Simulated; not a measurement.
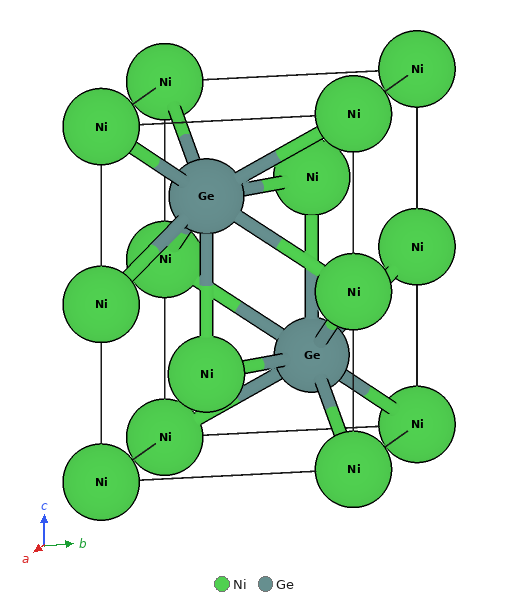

Crystal structure, ball-and-stick style, seen slightly off an axis. The parallelepiped is the simulation cell.

The input:
```yaml
crystal:
  lattice:
    - [3.6598892839, 0.0, 0.0]
    - [-1.8299446419, 3.1695570949, 0.0]
    - [0.0, 0.0, 5.0373755266]
  atoms:
    - { symbol: Ni, position: [0.6666666667, 0.3333333333, 0.25] }
    - { symbol: Ni, position: [0.3333333333, 0.6666666667, 0.75] }
    - { symbol: Ni, position: [0.0, 0.0, 0.0] }
    - { symbol: Ni, position: [0.0, 0.0, 0.5] }
    - { symbol: Ge, position: [0.6666666667, 0.3333333333, 0.75] }
    - { symbol: Ge, position: [0.3333333333, 0.6666666667, 0.25] }
basis:
  ecutwfc: 500
kpoints:
  mp_grid: { grid: [12, 12, 10] }
hamiltonian:
  xc: r2scan
scf:
  occupations: { method: gaussian, width: 0.15 }
output:
  forces: true
  stress: true
  eigenvalues: true
```
Run as:
```sh
dft run input.yaml --threads 2 --pin off --max-ram 5120MiB --backend cpu --events-out ev --progress --plain --runs-dir out
```

Computational set-up: DFT r2SCAN, scalar-relativistic, plane waves, PAW, plane waves up to 500 eV, a 12×12×10 grid in reciprocal space, Gaussian smearing of 0.15 eV, no spin polarisation (a spin-restricted run, not always the ground state).

> Predict the gap.

A metal: bands cross the Fermi level.

> How far is the cell from zero pressure?

The computed pressure is 55.0 GPa (compressed: it would expand). The stress isn't hydrostatic: its largest component is 68.2 GPa.

It goes back to a structure listed in the Materials Project. The cell was then strained or its atoms displaced on purpose. An electronic-structure calculation with the program was run on it.

At this level of theory the run's own cell isn't at rest (compressed, at 55 GPa), so its distances can differ from those at equilibrium, the more so the softer the solid.

Time and hardware: a run of the r2SCAN single point behind this (6 atoms in its input) took 17 s (wall time) on 2 threads of virtual AMD Turin (Zen 5), with a peak memory of 0.8 GiB. The host was shared with other jobs. The program was a development build.
